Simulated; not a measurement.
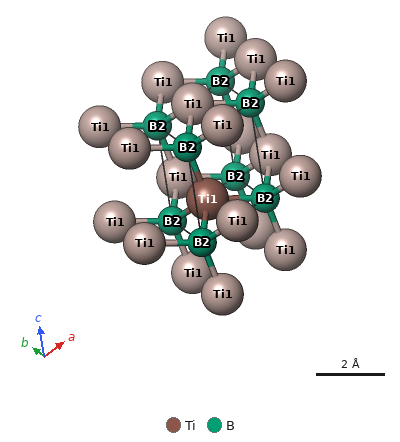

Fig. 1: The structure as given in the input (ball-and-stick view of the cell of the calculation, seen slightly off an axis; neighbours outside the cell are drawn fainter; atoms are numbered from 1 in the order of the input).

Single-point calculation of TiB

- system: TiB (2 atoms in the cell)
- method: DFT PBE, scalar-relativistic, plane waves, PAW, no spin polarisation

The structure derives from an entry of the Crystallography Open Database. Figures and captions count atoms from 1; the log counts them from 0 in places.

### Input file
```yaml
crystal:
  lattice:
    - [0.0, 2.101, 2.101]
    - [2.101, 0.0, 2.101]
    - [2.101, 2.101, 0.0]
  atoms:
    - { symbol: Ti, position: [0.2762481986, 0.268934008, 0.2663255044] }
    - { symbol: B, position: [0.0, 0.0, 0.0] }
basis:
  ecutwfc: 500
  fft_grid_basis: typed
kpoints:
  mp_grid: { grid: [14, 14, 14] }
hamiltonian:
  xc: pbe
  pseudopotentials: { kind: paw }
scf:
  occupations: { method: gaussian, width: 0.05 }
output:
  forces: true
  stress: true
  eigenvalues: true
  bader: true
  write_density: true
  volumetric_format: npy
```

Machine: 1 thread of Arm Neoverse N1, 98 GiB of memory available, shared host.

Launch command:
```bash
dft run input.yaml --threads 1 --pin off --max-ram 2560MiB --backend cpu --events-out ev --progress --plain --runs-dir out
```

### What the program printed
```
Engine: dft, aarch64-unknown-linux-gnu
Pseudopotentials: kind: paw
Pseudopotential: Ti, paw, valence charge 12, recommended cutoff 420 eV (normal), Ti.paw
Pseudopotential: B, paw, valence charge 3, recommended cutoff 420 eV (normal), B.paw
Functional definition: PBE
  parameter kappa = 0.804
  parameter beta = 0.06672455060314922
  exchange = pbe_x(kappa = kappa, mu = beta*pi^2/3)
  correlation = pbe_c(beta = beta)
Crystal: 2 atoms, lattice volume = 18.548 Å³
Basis set: ecut = 500 eV, 459 PW (Γ), exchange–correlation on 48×48×48 points (8 copies of the dense FFT grid, shifted against one another)
Bands: 12, of which v1, the nominal top of the filled ones, is band 8 counted from 1 (7 counted from 0)
Symmetry: 1 space group operations
Space group: P1 (ITA 1), of the structure as read, at distance tolerance 2.6e-5 Å
k-points: 1376 of 2744 (time reversal used)
Non-local potential: Ti, projectors of the file, l = 0: 3, l = 1: 2, l = 2: 3, l = 3: 1
Non-local potential: B, projectors of the file, l = 0: 2, l = 1: 2, l = 2: 1
PAW form: soft (Blöchl's): semilocal exchange-correlation on the pseudo side does not see the compensation charge
PAW one-centre angular grid: Ti, 590 points (default); XC on 64 Gauss nodes
PAW one-centre angular grid: B, 110 points (default); XC on 64 Gauss nodes
Initial density: superposition of atomic densities (neutral atoms: chi_scale 0, normalization atom), corrected by the library's trained network
Initial wavefunctions: pseudopotential atomic-orbital guess
Functional: x = pbe(κ = 0.804, μ = 0.2195149727645171), c = pbe(β = 0.06672455060314922)
SCF iter   1: F=—  HF=-2650.894056 eV  |F-HF|=—  |Δ(HF+E_count)|=         —  Δρ=1.06e-2  dr2=1.83e-2  ethr=1.77e-3  ⟨swp⟩=4.8  Hψ=81769  notcnv=0
preconditioner: auto → none  [metal: Δε(μ)=0.001 eV  Ē_g=7.990 eV  σ=0.050 eV  W_gap=0.02  n_scr=8 (ndim 8)  ℏωp=22.8 eV  f_vac=0.000  D(μ)=0.85/eV (n_scr^D=8)  sad-step TF]
SCF iter   2: F=—  HF=-2650.892208 eV  |F-HF|=—  |Δ(HF+E_count)|=   1.85e-3  Δρ=6.71e-3  dr2=7.58e-3  ethr=1.22e-4  ⟨swp⟩=1.0  Hψ=27520  notcnv=0
SCF iter   3: F=—  HF=-2650.890831 eV  |F-HF|=—  |Δ(HF+E_count)|=   1.38e-3  Δρ=4.67e-4  dr2=2.15e-5  ethr=5.05e-5  ⟨swp⟩=2.0  Hψ=25549  notcnv=0
SCF iter   4: F=—  HF=-2650.890837 eV  |F-HF|=—  |Δ(HF+E_count)|=   6.04e-6  Δρ=1.36e-4  dr2=2.34e-6  ethr=1.43e-7  ⟨swp⟩=2.1  Hψ=24703  notcnv=0
iter 5 did not close the SCF: its close was put off for the readings that it lacked (scf_convergence_deferred on its scf_iter line)
SCF iter   5: F=-2650.890836 eV  HF=-2650.890836 eV  |F-HF|=4.18e-8  |Δ(HF+E_count)|=   8.94e-7  Δρ=2.57e-5  dr2=6.64e-8  ethr=1.56e-8  ⟨swp⟩=2.0  Hψ=24235  notcnv=0
SCF iter   6: F=-2650.890836 eV  HF=-2650.890836 eV  |F-HF|=6.25e-10  |Δ(HF+E_count)|=   1.60e-8  Δρ=5.48e-6  dr2=2.17e-9  ethr=4.43e-10  ⟨swp⟩=3.6  Hψ=68267  notcnv=0
SCF 1 converged in 6 iterations: F = -2650.890836 eV  dr2 = 2.17e-9
  greatest PAW one-centre occupation: 0.999 electrons in one spin orbital (limit 2), on the Ti atom at site 0 (counted from 0), in its partial waves of l = 0
```

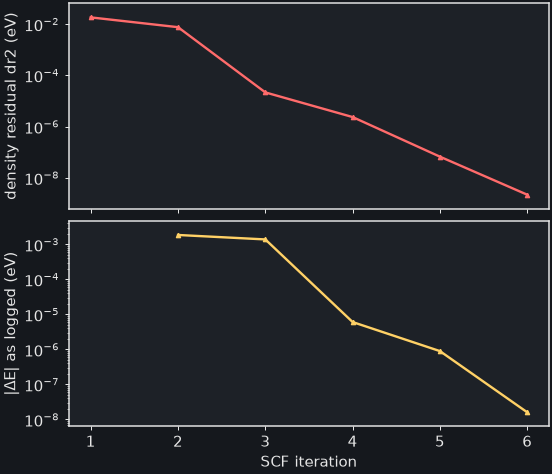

Fig. 2: Convergence of the self-consistent field: density residual dr2 and size of the energy change against the SCF iteration. The residual falls at every step.

```
SCF converged after 6 iterations
Free energy (F): -2650.890836 eV
Harris-Foulkes:  -2650.890836 eV  (|F-HF|=6.25e-10)
Internal energy: -2650.889757 eV  (E = F + TS)
E sigma→0 (E₀):  -2650.890296 eV
Entropy (-TS):   -0.001079 eV (-0.539 meV/atom)
Fermi energy:    15.317060 eV
--- Per-component energies (eV) ---
  E_band       = -87.728402
  E_kinetic    = 343.177570
  E_local      = -800.541404  (includes V_loc(G=0)·N_el)
  E_nonlocal   = 27.003891
  E_hartree    = 345.284906
  E_xc         = -135.290171
  E_vxc        = -167.641673  (∫ρ·V_xc dr)
  E_paw        = -1130.658925  (= ΣΔE_a)
  E_vpaw       = -180.296536  (= ΣTr[D̂ρ^β])
  E_aug_tail   = 0.000103  (compensation charges beyond the density's cutoff)
  E_ewald      = -1299.865727
  E_smearing   = -0.001079  (= −TS)
  E_closure    = 0.000000  (closes the sum)
  Σ components = -2650.890836   (vs F -2650.890836, Δ=0.00e0)
--- Forces (eV/Å), atoms counted from 1 ---
  atom   1  Ti    -0.90373562    -1.34583582    -1.48539814
  atom   2  B      0.90374658     1.34583588     1.48539645
  max |Σ_I F_I| component: 1.10e-5 eV/Å
--- Stress (GPa, compression-positive) ---
      121.823790     -25.009168     -23.423574
      -25.009168     120.420016     -18.871125
      -23.423574     -18.871125     119.832597
  P = ⅓ Tr σ = 120.6921 GPa (1206.921 kbar)
--- Band table (eV; the first three rows and the last of 1376) ---
  k-point 0: bands = ["-39.4965", "-15.7156", "-15.6835", "-15.5335", "6.3802", "13.1853", "13.1972", "13.8048", "18.5805", "18.5894", "25.6098", "28.3441"]
  k-point 1: bands = ["-39.4908", "-15.7336", "-15.7095", "-15.5422", "6.5252", "13.1480", "13.2785", "13.8438", "18.5086", "18.5200", "25.6731", "28.4655"]
  k-point 2: bands = ["-39.4745", "-15.8346", "-15.7347", "-15.5621", "6.9428", "13.0218", "13.5307", "13.9403", "18.3400", "18.3914", "25.6506", "28.0671"]
  k-point 1375: bands = ["-39.3778", "-16.2946", "-15.8229", "-15.7892", "9.5426", "12.5439", "13.4959", "13.5709", "19.5208", "19.5857", "22.2200", "26.6706"]
--- Bader charges: 2 sites ---
  site symbol  charge [e]  shift [e]
     0     Ti      0.8481     0.0026
     1      B     -0.8481     0.0026
  estimated error of the sums over rays = 9.4e-4 e
```

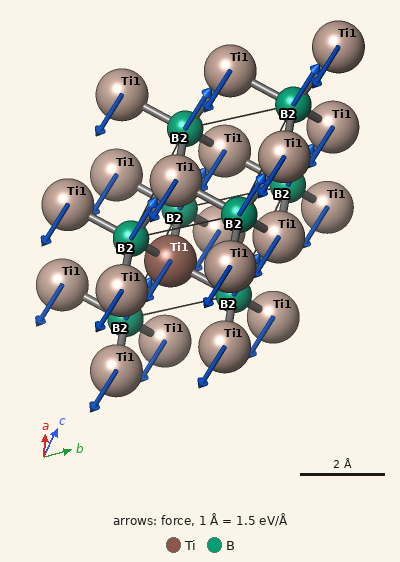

Fig. 3: Forces on the atoms as blue arrows (ball-and-stick view of the cell of the calculation, seen at an oblique angle; neighbours outside the cell are drawn fainter; atoms are numbered from 1 in the order of the input). The largest act on B2 (2.20 eV/Å); Ti1 (2.20 eV/Å). The geometry is not a stationary point of this energy.

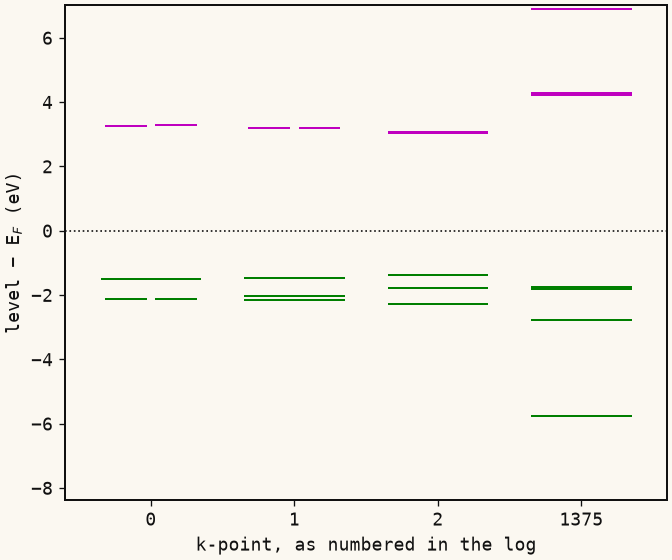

Fig. 4: Kohn–Sham levels near the Fermi level (dotted) at the few k-points that the log prints; levels within 0.02 eV of each other stand side by side. The system is metallic on the full mesh.

### Results in brief

```csv
quantity,value
outcome,converged
space group (tolerance 0.01 Å),Cm (8)
electrons treated,15
free energy,−2650.8908 eV
Fermi energy,15.317 eV
gap on the k-point mesh,none (metallic)
pressure,120.69 GPa
largest force (length of the vector),2.199 eV/Å
wall time,2.2 min
peak memory,0.75 GiB
```

The cell is under a pressure of 121 GPa at this level, so it is not at its equilibrium volume.
